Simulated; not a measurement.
# Where the states of PdS₂ monolayer lie

PdS₂ monolayer, a = 5.358 Å and b = 5.471 Å in the plane. Computed with PBEsol (a plane-wave cutoff of 420 eV and 6 × 6 × 1 k-points). The curves are smoothed (Gaussian, σ = 0.22 eV). Zero is the top of the valence band. Much of the empty weight without a curve is what the projection leaves unassigned; the run counts them as Pd 5p, though other empty shells have a part in them.

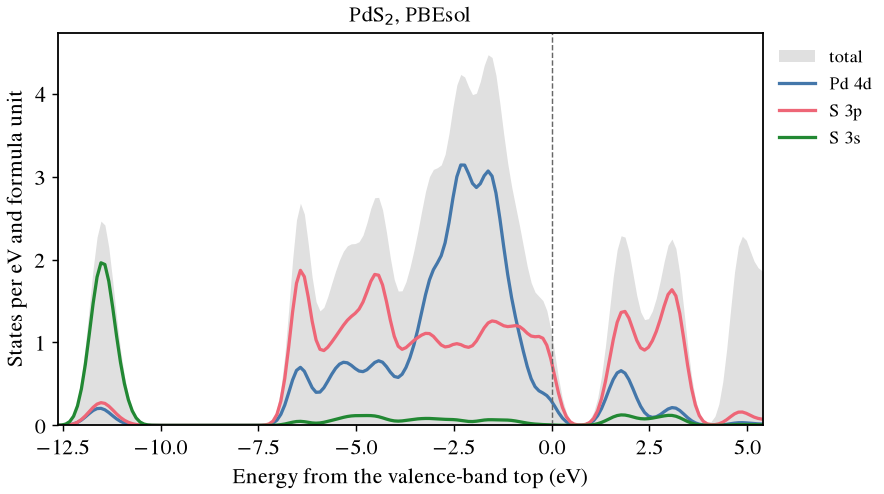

**What are the lowest empty states made of?** Mostly S 3p (64 %) with Pd 4d (21 %), counted over 1.5 eV from the edge.

**Which shell gives the states between −12.0 and −10.7 eV, and how many electrons per formula unit do they hold?** Mainly S 3s (80 %) with S 3p (11 %); 2 electrons.

**What are the highest filled states made of?** Mostly S 3p (62 %) with Pd 4d (34 %), counted over the uppermost 1 eV.

PBEsol as a rule gives too small a gap.

The run (SCF, states at listed k-points, fields at the nuclei and DOS, PBEsol, PdS2, 6 atoms, k-mesh 6×6×1, cutoff 420 eV) took 8.7 s on 4 threads of AMD EPYC 9R14 (Zen 4), shared host.
